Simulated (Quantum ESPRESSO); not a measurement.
# How the atoms sit in CaRh₂P₂

CaRh₂P₂ (space group I4/mmm, No. 139), a = 3.979 Å and c = 9.655 Å. Cell and atoms were relaxed with PBEsol in Quantum ESPRESSO.

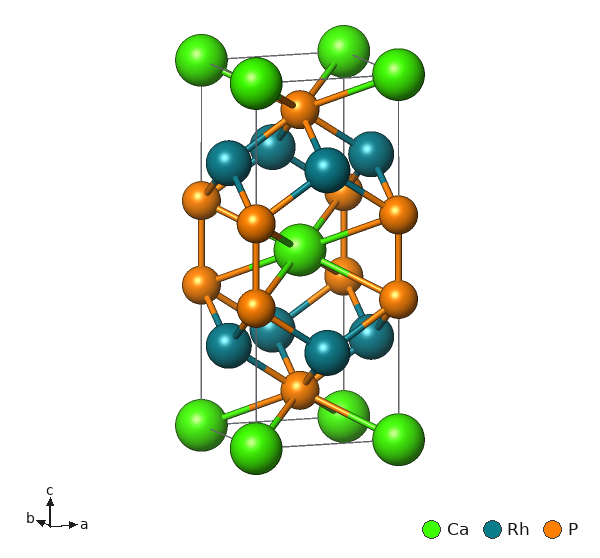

An atom on a face belongs half to this cell, one on an edge a quarter and one at a corner an eighth, since the neighbouring cells share it. That gives:

| element | place | drawn | share of each | atoms |
| --- | --- | --- | --- | --- |
| Ca | at a corner | 8 | 1/8 | 1 |
| Ca | inside | 1 | 1 | 1 |
| Rh | on a face | 8 | 1/2 | 4 |
| P | on an edge | 8 | 1/4 | 2 |
| P | inside | 2 | 1 | 2 |

So the cell holds 2 Ca, 4 Rh and 4 P, which is two formula units of CaRh₂P₂.

Its volume is 152.90 Å³ and the atoms in it weigh 615.67 u, so the density is 615.67 × 1.6605 / 152.90 = 6.69 g/cm³.

Measured cost: 14 min on 4 MPI ranks of Intel Xeon 6975P-C (Granite Rapids), shared host (Quantum ESPRESSO's pw.x, cell relaxation, PBEsol, CaP2Rh2, 5 atoms, k-mesh 10×10×10, cutoff 1197.3 eV).

[This study's Quantum ESPRESSO runs used version 7.5.]
